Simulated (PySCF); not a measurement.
## Excited-state calculation, with input and output: C2H6AlCl

System: C2H6AlCl.
Method: TDDFT (BLYP)/def2-SVP, RKS (PySCF 2.14.0).

The geometry comes from this level: GFN2-xTB.

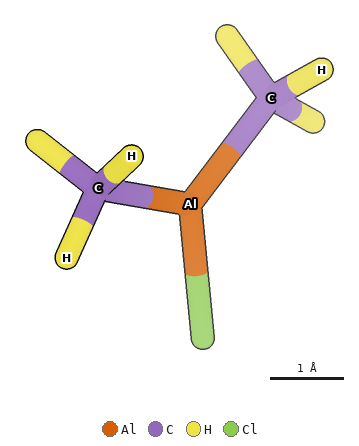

Fig. 1: The input geometry (stick view, seen at a tilt). Sticks mark near contacts. Bond lengths as drawn: Al–C 1.99 Å, Al–Cl 2.04 Å and C–H 1.09 to 1.10 Å.

## The input (calc.py)
```python
from pyscf import gto, dft, tdscf

system = gto.Mole()
system.atom = '''
Al      -0.333990      -0.571060      -0.003240
C        1.658230      -0.653420      -0.001160
H        2.088760      -0.215280       0.903730
H        2.098030      -0.103840      -0.837810
H        2.024550      -1.683280      -0.063330
C       -1.381040       1.125560       0.003330
H       -1.243380       1.701470      -0.915810
H       -1.091020       1.791050       0.820570
H       -2.455350       0.938120       0.104340
Cl      -1.364800      -2.329320      -0.010610
'''
system.basis = 'def2-svp'
system.verbose = 4
system.spin = 0
system.max_memory = 1860
system.build()

mf = dft.RKS(system)
mf.xc = 'blyp'
mf.conv_tol = 1e-10
mf.grids.level = 4
mf.kernel()
if not mf.converged:
    mf = mf.newton().run(mf.mo_coeff, mf.mo_occ)

etot = mf.e_tot
print('Final energy', etot)

td = mf.TDDFT()
td.nstates = 3
td.kernel()
td.analyze()
roots = td.e * 27.211386
osc = td.oscillator_strength()
print('state   eV      nm      f')
for i, (w, f) in enumerate(zip(roots, osc), 1):
    print('%3d %9.4f %8.1f %9.5f' % (i, w, 1239.842 / w, f))
```

Run on 1 thread of Arm Neoverse V1, 24 GiB of memory available, shared host.

Launch command:
```bash
OMP_NUM_THREADS=1 python calc.py
```

## Log
```
PySCF version 2.14.0

[INPUT] num. atoms = 10
[INPUT] num. electrons = 48
[INPUT] charge = 0
[INPUT] spin (= nelec alpha-beta = 2S) = 0
[INPUT] symmetry False subgroup None
[INPUT] Mole.unit = angstrom
[INPUT] Symbol           X                Y                Z      unit          X                Y                Z       unit  Magmom
[INPUT]  1 Al    -0.333990000000  -0.571060000000  -0.003240000000 AA   -0.631149628343  -1.079147000694  -0.006122712644 Bohr   0.0
[INPUT]  2 C      1.658230000000  -0.653420000000  -0.001160000000 AA    3.133600551538  -1.234784844313  -0.002192082304 Bohr   0.0
[INPUT]  3 H      2.088760000000  -0.215280000000   0.903730000000 AA    3.947184339947  -0.406820240096   1.707802190553 Bohr   0.0
[INPUT]  4 H      2.098030000000  -0.103840000000  -0.837810000000 AA    3.964702101121  -0.196229160775  -1.583231444422 Bohr   0.0
[INPUT]  5 H      2.024550000000  -1.683280000000  -0.063330000000 AA    3.825845025488  -3.180938190958  -0.119676355469 Bohr   0.0
[INPUT]  6 C     -1.381040000000   1.125560000000   0.003330000000 AA   -2.609787367069   2.127000136765   0.006292787995 Bohr   0.0
[INPUT]  7 H     -1.243380000000   1.701470000000  -0.915810000000 AA   -2.349647668762   3.215312309164  -1.730630082138 Bohr   0.0
[INPUT]  8 H     -1.091020000000   1.791050000000   0.820570000000 AA   -2.061728996423   3.384593975402   1.550652566034 Bohr   0.0
[INPUT]  9 H     -2.455350000000   0.938120000000   0.104340000000 AA   -4.639939039951   1.772789871977   0.197174023837 Bohr   0.0
[INPUT] 10 Cl    -1.364800000000  -2.329320000000  -0.010610000000 AA   -2.579098214806  -4.401776856472  -0.020049994182 Bohr   0.0

nuclear repulsion = 190.160050917644
number of shells = 46
number of NR pGTOs = 162
number of NR cGTOs = 94
basis = def2-svp
ecp = {}

******** <class 'pyscf.dft.rks.RKS'> ********
method = RKS
initial guess = minao
damping factor = 0
level_shift factor = 0
DIIS = <class 'pyscf.scf.diis.CDIIS'>
diis_start_cycle = 1
diis_space = 8
diis_damp = 0
SCF conv_tol = 1e-10
SCF conv_tol_grad = None
SCF max_cycles = 50
direct_scf = True
direct_scf_tol = 1e-13
XC library pyscf.dft.libxc version 7.0.0
    S. Lehtola, C. Steigemann, M. J.T. Oliveira, and M. A.L. Marques.,  SoftwareX 7, 1–5 (2018)
XC functionals = blyp
    A. D. Becke.,  Phys. Rev. A 38, 3098 (1988)
    C. Lee, W. Yang, and R. G. Parr.,  Phys. Rev. B 37, 785 (1988)
    B. Miehlich, A. Savin, H. Stoll, and H. Preuss.,  Chem. Phys. Lett. 157, 200 (1989)
radial grids:
    Treutler-Ahlrichs [JCP 102, 346 (1995); DOI:10.1063/1.469408] (M4) radial grids

becke partition: Becke, JCP 88, 2547 (1988); DOI:10.1063/1.454033
pruning grids: <function nwchem_prune>
grids dens level: 4
symmetrized grids: False
atomic radii adjust function: <function treutler_atomic_radii_adjust>
small_rho_cutoff = 0
Set gradient conv threshold to 1e-05
Initial guess from minao.
tot grids = 208848
init E= -782.083318156256
  HOMO = -0.325897181258007  LUMO = -0.0667013306528856  gap/eV = 7.05308
cycle= 1 E= -782.047837447854  delta_E= 0.0355  |g|= 0.704  |ddm|= 3.08
  HOMO = -0.137605713574283  LUMO = -0.0303178356425788  gap/eV = 2.91945
cycle= 2 E= -781.847477008566  delta_E=  0.2  |g|= 1.06  |ddm|= 1.98
  HOMO = -0.231936479015779  LUMO = -0.0417154704660758  gap/eV = 5.17618
cycle= 3 E= -782.18753323563  delta_E= -0.34  |g|= 0.0685  |ddm|= 1.27
  HOMO = -0.229357803964455  LUMO = -0.0422964531901857  gap/eV = 5.09020
cycle= 4 E= -782.188644383566  delta_E= -0.00111  |g|= 0.0324  |ddm|= 0.132
  HOMO = -0.229918708457017  LUMO = -0.0427696080778941  gap/eV = 5.09259
cycle= 5 E= -782.188926166868  delta_E= -0.000282  |g|= 0.00795  |ddm|= 0.0509
  HOMO = -0.229432432881233  LUMO = -0.0422990587768814  gap/eV = 5.09216
cycle= 6 E= -782.188945535048  delta_E= -1.94e-05  |g|= 0.000894  |ddm|= 0.0111
  HOMO = -0.229601446431026  LUMO = -0.0424813904807908  gap/eV = 5.09180
cycle= 7 E= -782.188945793203  delta_E= -2.58e-07  |g|= 0.000186  |ddm|= 0.00194
  HOMO = -0.229586261448699  LUMO = -0.0424565238282444  gap/eV = 5.09206
cycle= 8 E= -782.188945805103  delta_E= -1.19e-08  |g|= 4.17e-05  |ddm|= 0.000409
  HOMO = -0.22958883708161  LUMO = -0.0424592910322565  gap/eV = 5.09205
cycle= 9 E= -782.188945805637  delta_E= -5.34e-10  |g|= 9.03e-06  |ddm|= 5.81e-05
  HOMO = -0.229588756143769  LUMO = -0.0424594432348759  gap/eV = 5.09205
cycle= 10 E= -782.18894580565  delta_E= -1.28e-11  |g|= 5.61e-06  |ddm|= 1.54e-05
  HOMO = -0.229588554124063  LUMO = -0.0424593504523902  gap/eV = 5.09204
```

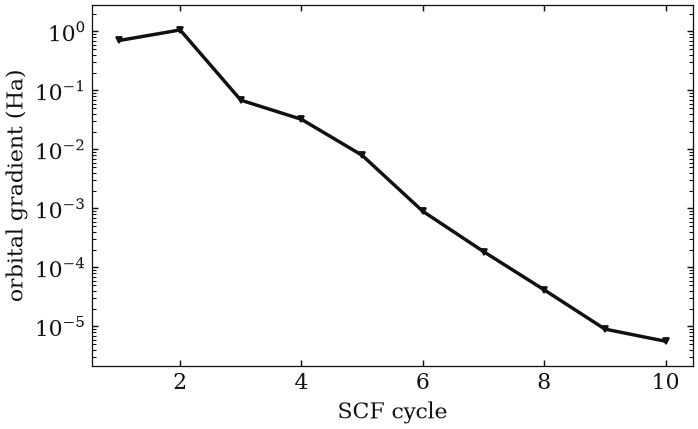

Fig. 2: Convergence of the self-consistent field: orbital gradient against the SCF cycle. The residual falls almost steadily, with no more than small rises.

```
Extra cycle  E= -782.188945805627  delta_E= 2.24e-11  |g|= 1.05e-05  |ddm|= 1.68e-05
converged SCF energy = -782.188945805627
Final energy -782.1889458056274

******** <class 'pyscf.tdscf.rks.CasidaTDDFT'> for <class 'pyscf.dft.rks.RKS'> ********
nstates = 3 singlet
deg_eia_thresh = 1.000e-03
wfnsym = None
conv_tol = 1e-05
eigh lindep = 1e-12
eigh level_shift = 0
eigh max_cycle = 100

Excitation energies (eV)
[5.15050134 6.31909291 6.44248381]

** Singlet excitation energies and oscillator strengths **
      24 -> 25       -0.70658
      24 -> 26       -0.69410
      23 -> 25        0.70357

** Transition electric dipole moments (AU) **
state          X           Y           Z        Dip. S.      Osc.
  1        -0.0002     -0.0021     -0.0001      0.0000      0.0000
  2        -0.8582      0.5009     -0.0024      0.9875      0.1529
  3        -0.0008     -0.0007     -0.0008      0.0000      0.0000

** Transition velocity dipole moments (imaginary part, AU) **
state          X           Y           Z        Dip. S.      Osc.
  1         0.0001     -0.0000     -0.0000      0.0000      0.0000
  2        -0.2203      0.1285     -0.0023      0.0651      0.1868
  3         0.0001      0.0001     -0.0002      0.0000      0.0000

** Transition magnetic dipole moments (imaginary part, AU) **
state          X           Y           Z
  1         0.5549      0.9473      0.0047
  2         0.0001     -0.0011      0.1706
  3         0.1144      0.1908      0.0040
state   eV      nm      f
  1    5.1505    240.7   0.00000
  2    6.3191    196.2   0.15287
  3    6.4425    192.4   0.00000
```

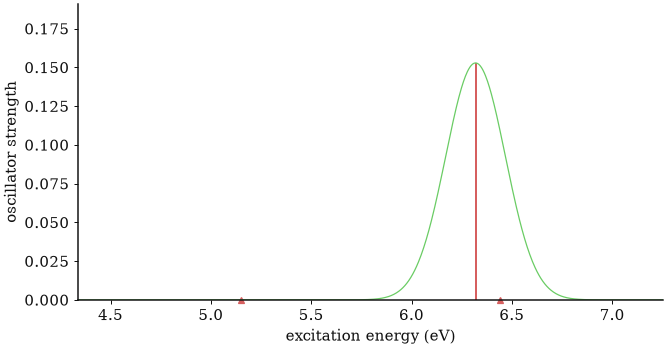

Fig. 3: Computed excitations as sticks (degenerate states added up, dark ones marked on the axis), with a Gaussian envelope of 0.35 eV full width at half maximum, scaled to the tallest. Of the 3 states the lowest lies at 5.15 eV (f = 0.000); the strongest line is at 6.32 eV, or 196 nm (f = 0.153).

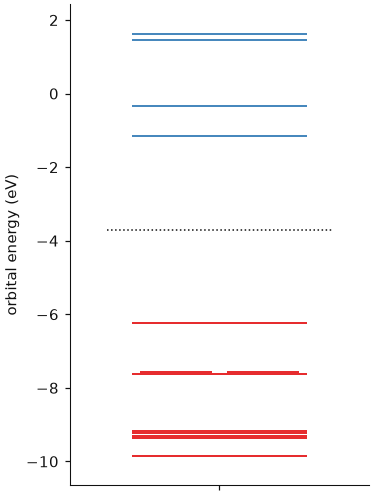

Fig. 4: Orbital energies near the frontier; the dotted line parts filled from empty levels, and levels within 0.02 eV of each other stand side by side. Highest filled −6.25 eV, lowest empty −1.16 eV, 5.09 eV apart.

## Results in brief

| quantity | value |
| --- | --- |
| outcome | converged |
| total energy | −782.188946 hartree |
| basis functions | 94 |
| HOMO | −6.25 eV |
| LUMO | −1.16 eV |
| dipole moment | 1.32 D |
| lowest excitation | 5.15 eV |
| wall time | 1.7 min |
| peak memory | 0.66 GiB |
